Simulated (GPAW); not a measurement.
# The band structure of CsSnBr₃

CsSnBr₃ (space group Pm3̄m, No. 221), a = 5.839 Å. The plot shows bands calculated in GPAW with the PBEsol functional (4 × 4 × 4 k-points). Zero is the top of the valence band.

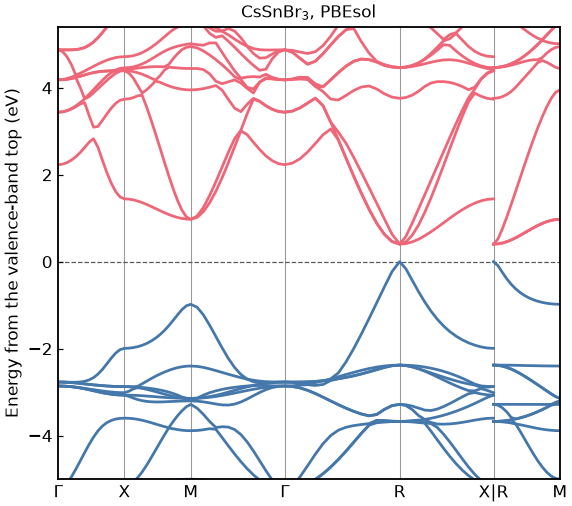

## Read from the plot

1. Where on the path is the highest filled state?
2. Where does the lowest empty state lie?
3. Is the gap on this path direct, and how large is it?

## Answers

1. At R.
2. At R.
3. Direct, 0.40 eV.

The run leaves out spin–orbit coupling, which for Sn splits and shifts bands noticeably.

The run (GPAW, SCF and bands, PBEsol, LCAO, CsSnBr3, 5 atoms, k-mesh 4×4×4, dense mesh 6×6×6) took 33 s on 4 MPI ranks of Intel Xeon Platinum 8581C at 2.30GHz (Emerald Rapids), shared host.
